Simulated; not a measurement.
# Relaxation around Lu on the Al site in AlAs

Lu on the Al site in AlAs, a crystal with space group F4̄3m: charge state +1, in a supercell of 54 atoms whose total spin moment was set to 1 μB. The atoms were relaxed with r²SCAN.

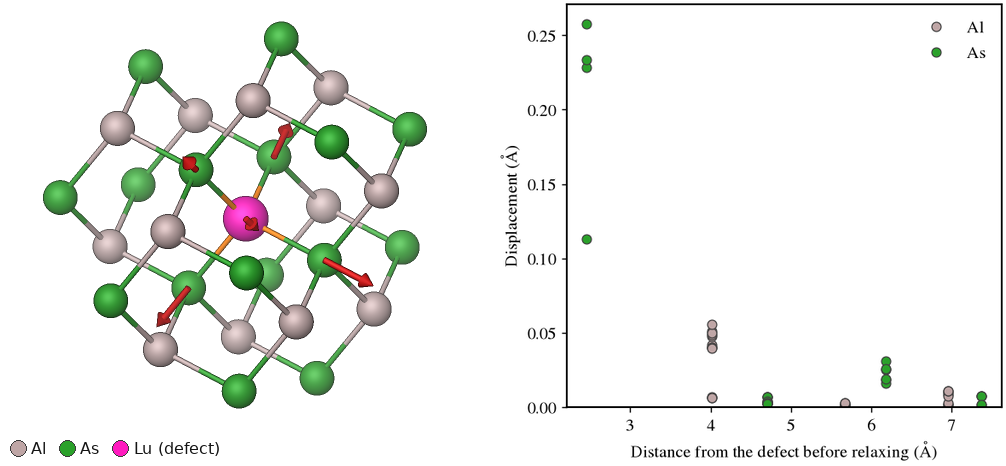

Left: the surroundings of the defect before relaxing, with arrows 6 times as long as the displacements. Right: how far each other atom moves.

The nearest neighbours of the Lu atom are four As. Their distance from it grows from 2.46 to 2.67 Å on average. The largest displacement of another atom is 0.26 Å; beyond 6.0 Å, half the shortest distance between a defect and its periodic image, no atom moves by more than 0.04 Å.

Measured cost: 32 min on 4 threads of Arm Neoverse V1, shared host (relaxation of atoms, r2SCAN, spin-polarised, LuAl26As27, 54 atoms, charge +1, k-mesh 2×2×2, cutoff 500 eV).
